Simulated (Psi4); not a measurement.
# CHFO (formyl fluoride): HSE06/def2-TZVPP

What is the vertical ionisation energy of CHFO (formyl fluoride) at HSE06/def2-TZVPP? 

The calculation is run with Psi4 1.11.

1 further run of the same task is left out (set aside as unsound or not needed).

**The experiment to reproduce.**

NIST CCCBDB quotes, for the gas: dipole moment 2.02 D.

How close the calculation comes is told below.

## (1) The structure to begin with

The species is CHFO (4 atoms), meant as a singlet with charge 0. SMILES: `O=CF`. The shape is that of a PBE0-D4/def2-TZVP optimisation.

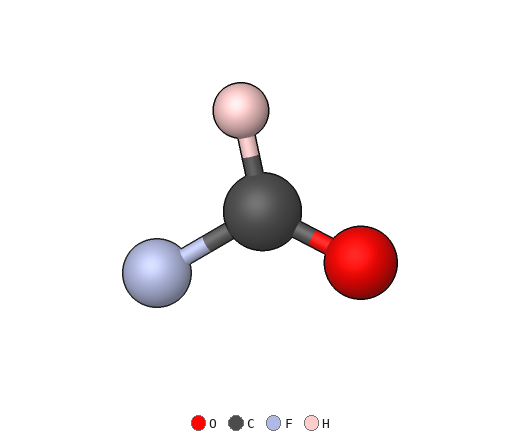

Viewed from a chosen angle; oxygen red, carbon dark grey, fluorine light blue, hydrogen pink.

## (2) Energy and forces at HSE06/def2-TZVPP

input.in reads:

```
memory 2200 MB

molecule {
  0 1
  O     -1.68060903     0.38017510     1.56420190
  C     -0.08768329     0.12759431     0.04085588
  F      1.10586773    -2.06322188    -0.34359000
  H      0.66242460     1.55547137    -1.26148667
  units bohr
  symmetry c1
  no_reorient
  no_com
}

set {
  basis def2-TZVPP
  puream true
  e_convergence 1e-09
  d_convergence 1e-08
  scf_type pk
  dft_radial_points 99
  dft_spherical_points 590
}

energy_value, wavefunction = gradient("hse06", return_wfn=True)
oeprop(wavefunction, "QUADRUPOLE", "MAYER_INDICES", "LOWDIN_CHARGES", title="HSE06")
```

The run is started by

```bash
$ psi4 -i input.in -o input.out -n 1
```

input.out:

```text
[...]
  Running in c1 symmetry.
[...]
  Nuclear repulsion =   67.665503844173571
[...]
  Multiplicity = 1
[...]
  Nalpha       = 12
  Nbeta        = 12
[...]
    Number of basis functions: 107
[...]
   @RKS iter   1:  -213.54270945652843   -2.77124e-01   5.51639e-03 ADIIS/DIIS
[...]
   @RKS iter  11:  -213.66368530187739    2.67164e-12   2.04638e-09 DIIS
[...]
    Orbital Energies [Eh]
    ---------------------
    Doubly Occupied:
       1A    -24.800818     2A    -19.230215     3A    -10.386312
       4A     -1.285565     5A     -1.111700     6A     -0.676190
       7A     -0.580593     8A     -0.519092     9A     -0.512540
      10A     -0.427975    11A     -0.401122    12A     -0.335146
[...]
  @RKS Final Energy:  -213.66368530187739
   => Energetics <=
    Nuclear Repulsion Energy =             67.6655038441735712
    One-Electron Energy =                -428.4197774862047936
    Two-Electron Energy =                 166.1424880104458168
    DFT Exchange-Correlation Energy =     -19.0518996702920056
    Empirical Dispersion Energy =           0.0000000000000000
    VV10 Nonlocal Energy =                  0.0000000000000000
    Total Energy =                       -213.6636853018773934
[...]
  -Total Gradient:
     Atom            X                  Y                   Z
    ------   -----------------  -----------------  -----------------
       1       -0.000311248106    -0.000034109381     0.000328990305
       2        0.000367090115    -0.001236512441     0.000095182219
       3       -0.000387505628     0.000643992364     0.000150098017
       4        0.000357561302     0.000585998039    -0.000585223669
[...]
 Multipole Moments:
 ------------------------------------------------------------------------------------
     Multipole            Electronic (a.u.)      Nuclear  (a.u.)        Total (a.u.)
 ------------------------------------------------------------------------------------
 L = 1.  Multiply by 2.5417464519 to convert [e a0] to [Debye]
 Dipole X            :          3.7797243           -3.3557378            0.4239865
 Dipole Y            :         13.6049984          -13.2065589            0.3984395
 Dipole Z            :         -8.9865325            8.4049538           -0.5815787
 Magnitude           :                                                    0.8226496
 L = 2.  Multiply by 1.3450342976 to convert [e a0^2] to [Debye ang]
 Quadrupole XX       :        -46.8697179           34.0870011          -12.7827168
 Quadrupole XY       :         25.5992053          -24.6830050            0.9162004
[...]
```

Run time: 26 s. Hardware: 1 thread of Intel Xeon 6975P-C (Granite Rapids), shared host; peak memory 0.9 GiB.

## (3) The doublet cation

chfo.inp reads:

```
memory 2200 MB

molecule {
  1 2
  O
  C 1 1.173986
  F 2 1.335797 1 122.88018
  H 2 1.097018 1 127.78898 3 179.99978
  symmetry c1
  no_reorient
  no_com
}

set basis def2-TZVPP
set reference uks
set puream true
set e_convergence 1e-09
set d_convergence 1e-08
set scf_type pk
set dft_radial_points 99
set dft_spherical_points 590
set maxiter 100

gradient('hse06')
```

The run is started by

```bash
$ psi4 chfo.inp chfo.out -n 1
```

chfo.out:

```text
[...]
  Running in c1 symmetry.
[...]
  Nuclear repulsion =   67.665483232900357
[...]
  Multiplicity = 2
[...]
  Nalpha       = 12
  Nbeta        = 11
[...]
    Number of basis functions: 107
[...]
   @UKS iter   1:  -213.17243577166911    9.31488e-02   2.46249e-03 ADIIS/DIIS
[...]
   @UKS iter  13:  -213.20550955453669   -7.78755e-12   9.03510e-09 DIIS
[...]
   @S^2 Observed:                7.571887393E-01
[...]
    Orbital Energies [Eh]
    ---------------------
    Alpha Occupied:
       1A    -25.138157     2A    -19.700684     3A    -10.746597
       4A     -1.619380     5A     -1.540309     6A     -1.013037
       7A     -0.944120     8A     -0.902578     9A     -0.861982
      10A     -0.779545    11A     -0.762944    12A     -0.745227
    Alpha Virtual:
      13A     -0.388852    14A     -0.200422    15A     -0.168055
      16A     -0.138024    17A     -0.051037    18A     -0.031482
      19A      0.017990    20A      0.116742    21A      0.128192
      22A      0.167424    23A      0.197414    24A      0.210814
      25A      0.260690    26A      0.306105    27A      0.360006
[...]
  @UKS Final Energy:  -213.20550955453669
   => Energetics <=
    Nuclear Repulsion Energy =             67.6654832329003568
    One-Electron Energy =                -419.7542746488379066
    Two-Electron Energy =                 157.6188500130482453
    DFT Exchange-Correlation Energy =     -18.7355681516474242
    Empirical Dispersion Energy =           0.0000000000000000
    VV10 Nonlocal Energy =                  0.0000000000000000
    Total Energy =                       -213.2055095545366896
[...]
 Multipole Moments:
 ------------------------------------------------------------------------------------
     Multipole            Electronic (a.u.)      Nuclear  (a.u.)        Total (a.u.)
 ------------------------------------------------------------------------------------
 L = 1.  Multiply by 2.5417464519 to convert [e a0] to [Debye]
 Dipole X            :         -0.0000020            0.0000031            0.0000011
 Dipole Y            :         -0.7582128            1.8705401            1.1123273
 Dipole Z            :          0.1930083           -0.0596724            0.1333359
 Magnitude           :                                                    1.1202903
[...]
  -Total Gradient:
     Atom            X                  Y                   Z
    ------   -----------------  -----------------  -----------------
       1        0.000000115285    -0.003133738084     0.062911273439
       2       -0.000000337067     0.061527111376    -0.107300966007
       3        0.000000125676    -0.041166144157     0.038344480634
       4        0.000000096118    -0.017259429091     0.006058499265
[...]
```

Run time: 34 s. Hardware: 1 thread of Intel Xeon 6975P-C (Granite Rapids), shared host; peak memory 0.89 GiB.

## (4) Summary of results

Level: HSE06/def2-TZVPP.

| quantity | value |
| --- | --- |
| singlet CHFO: total energy | -213.66369 Eh |
| singlet CHFO: dipole moment | 2.09 D |
| singlet CHFO: HOMO energy | -9.12 eV |
| singlet CHFO: LUMO energy | -1.29 eV |
| singlet CHFO: HOMO–LUMO gap | 7.83 eV |
| singlet CHFO: largest force on an atom | 0.067 eV/Å |
| doublet cation: total energy | -213.20551 Eh |
| doublet cation: HOMO energy (highest over α and β) | -20.23 eV |
| doublet cation: LUMO energy (lowest over α and β) | -15.78 eV |
| doublet cation: ⟨S²⟩ | 0.757 |
| doublet cation: largest force on an atom | 6.360 eV/Å |
| vertical ionisation energy (to the doublet cation) | 12.468 eV |

In words: The vertical ionisation energy comes to 12.47 eV (288 kcal/mol). −ε(HOMO) before ionisation, 9.12 eV, is 3.35 eV below this ionisation energy. At HSE06/def2-TZVPP: Experiment gives 2.02 D for the dipole moment (NIST CCCBDB), so the computed value is 0.07 D (4 %) too high.
